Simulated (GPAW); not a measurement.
# A GW run on ZrSeS (P3m1) in GPAW, with inputs changed

What do changed inputs do to GW on ZrSeS (P3m1)?

Method: LDA and many-body steps on it, plane waves, in GPAW 26.7.0.

## Step 1: Starting point

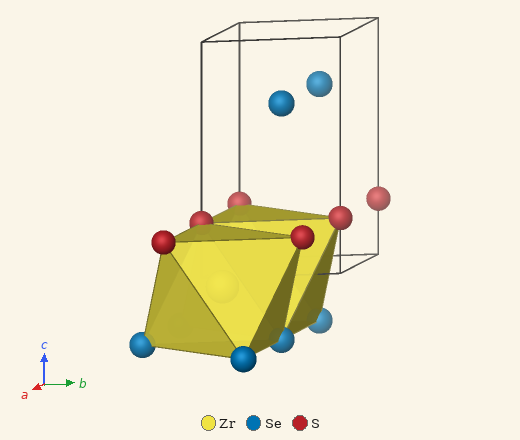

The cell as given, slightly off an axis (zirconium yellow, selenium blue, sulfur red). 2×1×1 cells are drawn. Bonds to atoms that aren't drawn are left out. Some periodic images of atoms are drawn too.

Structure file:

```cif
data_structure
_symmetry_space_group_name_H-M 'P3m1'
_symmetry_Int_Tables_number 156
_cell_length_a 3.7500
_cell_length_b 3.7500
_cell_length_c 6.2348
_cell_angle_alpha 90.000
_cell_angle_beta 90.000
_cell_angle_gamma 120.000
_cell_volume 75.93
loop_
_atom_site_label
_atom_site_type_symbol
_atom_site_symmetry_multiplicity
_atom_site_Wyckoff_symbol
_atom_site_fract_x
_atom_site_fract_y
_atom_site_fract_z
_atom_site_occupancy
Zr1 Zr 1 c 0.66667 0.33333 0.01251 1
Se1 Se 1 b 0.33333 0.66667 0.75338 1
S1 S 1 a 0.00000 0.00000 0.23411 1
```

The cell and positions are those that the Materials Project relaxed with its own functionals (PBE, PBE+U or r2SCAN), kept fixed.

## Step 2: Base

This step: GPAW 26.7.0; G0W0 on LDA, plane waves, PAW.

Now the one-shot GW correction: screening in the RPA, then the self-energy of the levels asked for.

The input, run.py:

```python
import json
import numpy as np
from gpaw.mpi import world
from gpaw.response.g0w0 import G0W0

gw = G0W0('full.gpw',
    filename='gw',
    kpts=[0, 3],
    bands=(10, 14),
    ecut=48,
    nbands=57,
    integrate_gamma='WS',
    ppa=True)
gw.calculate()
res = {mode: {k: v for k, v in r.items() if k != 'sigma_eskwn'}
       for mode, r in gw.all_results.items()}

if world.rank == 0:
    with open('result.json', 'w') as f:
        json.dump(res, f, default=lambda x: x.tolist())
```

Run with:

```bash
$ mpirun -n 4 gpaw python run.py
```

Numbers of over 12 decimals in the logs are rounded to 6 here.

Log:

```text
Using integrator: PointIntegrator
FrequencyGridDescriptor(from 0.000+0.000j to 0.000+27.211j eV, 2 points)
Nonperiodic BCs:  [False False False]
Using integrator: PointIntegrator
FrequencyGridDescriptor(from 0.000+0.000j to 0.000+27.211j eV, 2 points)
Nonperiodic BCs:  [False False False]
  ___  _ _ _
 |   || | | |
 | | || | | |
 |__ ||_____|
 |___|

BZ k-points: Symmetries present (total): 6

  [... matrices ...]
18 k-points: 3 x 3 x 2 Monkhorst-Pack grid + [0.000000,0.000000,1/4]
6 k-points in the irreducible part of the Brillouin zone
       k-points in crystal coordinates                weights
   0:     0.00000000    0.00000000    0.00000000          1/18
   1:     0.00000000    0.00000000    0.50000000          1/18
   2:     0.33333333    0.00000000    0.00000000          6/18
   3:     0.33333333    0.00000000    0.50000000          6/18
   4:     0.33333333    0.33333333    0.00000000          2/18
   5:     0.33333333    0.33333333    0.50000000          2/18

Distributing spins, k-points and bands (1 x 2 x 4) over 4 processes
Number of blocks: 1

Quasi particle states:
k-points (IBZ indices): [0, 3]
Band range: (10, 14)
  [... matrices ...]
Computational parameters:
Plane wave cut-off: 48 eV
Number of bands: 57
Coulomb cutoff: None
Broadening: 0.1 eV

fxc modes: GW
Kernel: RPA
Using Godby-Needs plasmon-pole approximation:
  Fitting energy: i*E0, E0 = 1.000 Hartree
Summing all q:

Calculating screened Coulomb potential
No Coulomb truncation
FrequencyGridDescriptor(from 0.000+0.000j to 0.000+27.211j eV, 2 points)
Removing empty qpoint cache files...

Calculating chi0 body with:
    Ground state adapter containing:
    Number of spins: 1
    Number of kpoints: 18
    Number of irreducible kpoints: 6
    Number of completely occupied states: 12
    Number of partially occupied states: 12
    Occupied states memory: 2.34375 M / cpu

    Linear response parametrization:
    q_c: [0.0, 0.0, 0.0]
    Number of frequency points: 2
    Planewave cutoff: 48.0
    Number of bands: 57
    Number of planewaves: 55
    Broadening (eta): 1e-06
    comm.size: 4
    kncomm.size: 4
    blockcomm.size: 1

    Memory estimate of potentially large arrays:
        chi0_wGG: 0.092316 M / cpu
Integrating chi0 body.

Symmetries of q_c:
    Direct symmetries (Uq -> q): 6
    Indirect symmetries (TUq -> q): 6
In total 12 allowed symmetries.

  [... matrices ...]
6 groups of equivalent kpoints. 66.666667% reduction.

Integral kind: response function
Integrating chi0 head and wings.

Symmetries of q_c:
    Direct symmetries (Uq -> q): 6
    Indirect symmetries (TUq -> q): 6
In total 12 allowed symmetries.

  [... matrices ...]
6 groups of equivalent kpoints. 66.666667% reduction.

Integral kind: response function wings

Calculating chi0 body with:
    Ground state adapter containing:
    Number of spins: 1
    Number of kpoints: 18
    Number of irreducible kpoints: 6
    Number of completely occupied states: 12
    Number of partially occupied states: 12
    Occupied states memory: 2.34375 M / cpu

[... the further q-points ...]

Results:
f:      Occupation numbers
eps:     KS-eigenvalues [eV]
vxc:     KS vxc [eV]
exx:     Exact exchange [eV]
sigma:   Self-energies [eV]
dsigma:  Self-energy derivatives
Z:       Renormalization factors
qp:      QP-energies [eV]

k-point 0 (0): (0.000, 0.000, 0.000)                GW
band       f     eps     vxc     exx   sigma  dsigma       Z      qp
                                                                   GW
  10   1.000   4.686 -16.036 -18.076   2.385  -0.271   0.786   4.958
  11   1.000   4.686 -16.036 -18.076   2.385  -0.271   0.786   4.958
  12   0.000   5.850 -16.215 -10.107  -4.254  -0.275   0.785   7.306
  13   0.000   5.850 -16.215 -10.107  -4.254  -0.275   0.785   7.306

k-point 1 (3): (0.333, 0.000, 0.500)                GW
band       f     eps     vxc     exx   sigma  dsigma       Z      qp
                                                                   GW
  10   1.000   3.654 -15.413 -17.555   2.401  -0.277   0.783   3.857
  11   1.000   3.673 -15.051 -17.372   2.532  -0.280   0.781   3.838
  12   0.000   5.454 -14.948  -9.617  -3.808  -0.269   0.788   6.654
  13   0.000   7.241 -17.512 -10.909  -4.578  -0.289   0.776   8.812
```

The job ended after 5.9 s (4 MPI ranks of Arm Neoverse V2, shared host; peak memory 1.1 GiB; 23 s of CPU time).

This step gave:

- G0W0 gap on the points computed: 1.696 eV
- least direct G0W0 gap on the computed points: 2.348 eV
- Z at the valence top: 0.7865
- Z at the conduction bottom: 0.7883
- starting gap on the mesh: 0.7674 eV
- k of the valence top: 0, 0, 0
- k of the conduction bottom: 0.3333, 0, 0.5

The gap on the mesh goes from 0.77 eV to 1.70 eV, a correction of +0.93 eV.

## Step 3: Fit frequency of the plasmon pole

Edit run.py of step 2 so:

```diff
@@ -9,6 +9,7 @@
     bands=(10, 14),
-    ecut=48,
-    nbands=57,
+    ecut=64,
+    nbands=88,
     integrate_gamma='WS',
-    ppa=True)
+    ppa=True,
+    E0=50.0)
 gw.calculate()
```

Run with:

```bash
$ mpirun -n 4 gpaw python run.py
```

Log:

```text
Using integrator: PointIntegrator
FrequencyGridDescriptor(from 0.000+0.000j to 0.000+50.000j eV, 2 points)
Nonperiodic BCs:  [False False False]
Using integrator: PointIntegrator
FrequencyGridDescriptor(from 0.000+0.000j to 0.000+50.000j eV, 2 points)
Nonperiodic BCs:  [False False False]
  ___  _ _ _
 |   || | | |
 | | || | | |
 |__ ||_____|
 |___|

BZ k-points: Symmetries present (total): 6

  [... matrices ...]
18 k-points: 3 x 3 x 2 Monkhorst-Pack grid + [0.000000,0.000000,1/4]
6 k-points in the irreducible part of the Brillouin zone
       k-points in crystal coordinates                weights
   0:     0.00000000    0.00000000    0.00000000          1/18
   1:     0.00000000    0.00000000    0.50000000          1/18
   2:     0.33333333    0.00000000    0.00000000          6/18
   3:     0.33333333    0.00000000    0.50000000          6/18
   4:     0.33333333    0.33333333    0.00000000          2/18
   5:     0.33333333    0.33333333    0.50000000          2/18

Distributing spins, k-points and bands (1 x 2 x 4) over 4 processes
Number of blocks: 1

Quasi particle states:
k-points (IBZ indices): [0, 3]
Band range: (10, 14)
  [... matrices ...]
Computational parameters:
Plane wave cut-off: 64 eV
Number of bands: 88
Coulomb cutoff: None
Broadening: 0.1 eV

fxc modes: GW
Kernel: RPA
Using Godby-Needs plasmon-pole approximation:
  Fitting energy: i*E0, E0 = 1.837 Hartree
Summing all q:

Calculating screened Coulomb potential
No Coulomb truncation
FrequencyGridDescriptor(from 0.000+0.000j to 0.000+50.000j eV, 2 points)
Removing empty qpoint cache files...

Calculating chi0 body with:
    Ground state adapter containing:
    Number of spins: 1
    Number of kpoints: 18
    Number of irreducible kpoints: 6
    Number of completely occupied states: 12
[...]
q_c: [0.0, 0.0, 0.0]
    Number of frequency points: 2
    Planewave cutoff: 64.0
    Number of bands: 88
    Number of planewaves: 99
    Broadening (eta): 1e-06
    comm.size: 4
    kncomm.size: 4
    blockcomm.size: 1

    Memory estimate of potentially large arrays:
        chi0_wGG: 0.299103 M / cpu
Integrating chi0 body.

Symmetries of q_c:
    Direct symmetries (Uq -> q): 6
    Indirect symmetries (TUq -> q): 6
In total 12 allowed symmetries.

  [... matrices ...]
6 groups of equivalent kpoints. 66.666667% reduction.

Integral kind: response function
Integrating chi0 head and wings.

Symmetries of q_c:
    Direct symmetries (Uq -> q): 6
    Indirect symmetries (TUq -> q): 6
In total 12 allowed symmetries.

  [... matrices ...]
6 groups of equivalent kpoints. 66.666667% reduction.

Integral kind: response function wings

Calculating chi0 body with:
    Ground state adapter containing:
    Number of spins: 1
    Number of kpoints: 18
    Number of irreducible kpoints: 6
    Number of completely occupied states: 12
    Number of partially occupied states: 12
    Occupied states memory: 2.34375 M / cpu

[... the further q-points ...]

Results:
f:      Occupation numbers
eps:     KS-eigenvalues [eV]
vxc:     KS vxc [eV]
exx:     Exact exchange [eV]
sigma:   Self-energies [eV]
dsigma:  Self-energy derivatives
Z:       Renormalization factors
qp:      QP-energies [eV]

k-point 0 (0): (0.000, 0.000, 0.000)                GW
band       f     eps     vxc     exx   sigma  dsigma       Z      qp
                                                                   GW
  10   1.000   4.686 -16.036 -18.076   2.086  -0.262   0.792   4.723
  11   1.000   4.686 -16.036 -18.076   2.085  -0.262   0.792   4.722
  12   0.000   5.850 -16.215 -10.107  -4.559  -0.260   0.794   7.081
[...]
k-point 1 (3): (0.333, 0.000, 0.500)                GW
band       f     eps     vxc     exx   sigma  dsigma       Z      qp
                                                                   GW
[...]
12   0.000   5.454 -14.948  -9.617  -4.098  -0.255   0.797   6.437
  13   0.000   7.241 -17.512 -10.909  -4.884  -0.272   0.786   8.593
```

Elapsed: 7.3 s, on 4 MPI ranks; peak memory 1.2 GiB.

This step gave:

```
G0W0 gap on the points computed              : 1.714 eV
least direct G0W0 gap on the computed points : 2.358 eV
Z at the valence top                         : 0.7924
Z at the conduction bottom                   : 0.7971
starting gap on the mesh                     : 0.7674 eV
k of the valence top                         : 0, 0, 0
k of the conduction bottom                   : 0.3333, 0, 0.5
```

Against G0W0 in GPAW (3×3×2 mesh, 57 bands, screening to 48 eV, Godby-Needs plasmon pole), the gap moves by +0.018 eV.

## Step 4: Correction for sheets without truncation

Edit run.py of step 3 so:

```diff
@@ -11,5 +11,5 @@
     nbands=88,
-    integrate_gamma='WS',
+    integrate_gamma='sphere',
     ppa=True,
-    E0=50.0)
+    q0_correction=True)
 gw.calculate()
```

Run with:

```bash
$ mpirun -n 4 gpaw python run.py
```

Log:

```text
Using integrator: PointIntegrator
FrequencyGridDescriptor(from 0.000+0.000j to 0.000+27.211j eV, 2 points)
Nonperiodic BCs:  [False False False]
Using integrator: PointIntegrator
FrequencyGridDescriptor(from 0.000+0.000j to 0.000+27.211j eV, 2 points)
Nonperiodic BCs:  [False False False]

--- the script ended with ---
AssertionError
```

Elapsed: 12 s, on 4 MPI ranks; peak memory 0.56 GiB.

The run stopped with an error after 12 s.

The fault put into this input: correction for sheets without truncation.

## Step 5: Side by side

Times are wall times on 4 MPI ranks of Arm Neoverse V2, shared host, good to a factor of about two.

```csv
run,mesh,bands,screening cutoff (eV),DFT gap (eV),gap on the mesh (eV),direct (eV),time
base,3×3×2,57,48,0.767,1.696,2.348,5.9 s
fit frequency of the plasmon pole,3×3×2,88,64,0.767,1.714,2.358,7.3 s
```

## Step 6: Summary of results

```json
{
 "base": "1.696 eV",
 "fit frequency of the plasmon pole": "1.714 eV",
 "known limits": "not at the basis limit; no spin-orbit coupling; coarse k mesh"
}
```

**Reading.** Fit frequency of the plasmon pole: +0.018 eV against base (keys changed: ecut_chi, nbands and E0; the shift is their joint effect). Bands and cutoff are finite, so the gap is not at the basis limit. The miss can reach some tenths of an eV and take either sign; the mesh is an error of its own. These stock PAW sets were not made for GW; the filled d or f shell of Se lies in the frozen core, which bears on start and correction. In the G0W0 runs levels were corrected at 2 k points alone, so a gap called «on the mesh» is the least over those, and an edge elsewhere would be missed. A denser mesh or path gives a starting gap of 0.58 eV: the GW mesh misses a band edge, so its gaps are not the fundamental one. The 3×3×2 mesh is coarse for this cell, which bears on the long-range parts of exchange and screening. The many-body steps are scalar-relativistic: spin-orbit coupling is not in them.

[Paths, hosts, dates, memory and timing lines, banners, echoed tables and standing remarks are left out of the program output.]

[Logs are printed without paths, hosts, clocks, repeated set-up lines and the standing remarks that a program may print on its own settings, such as how far it seeks lower states.]

[Runs of the session that timed out or met a known fault of the program may be left out.]

[Hosts, paths, dates, database ids (printed as entryN), source tags and the programs' standing remarks are cut or masked in the printed files.]
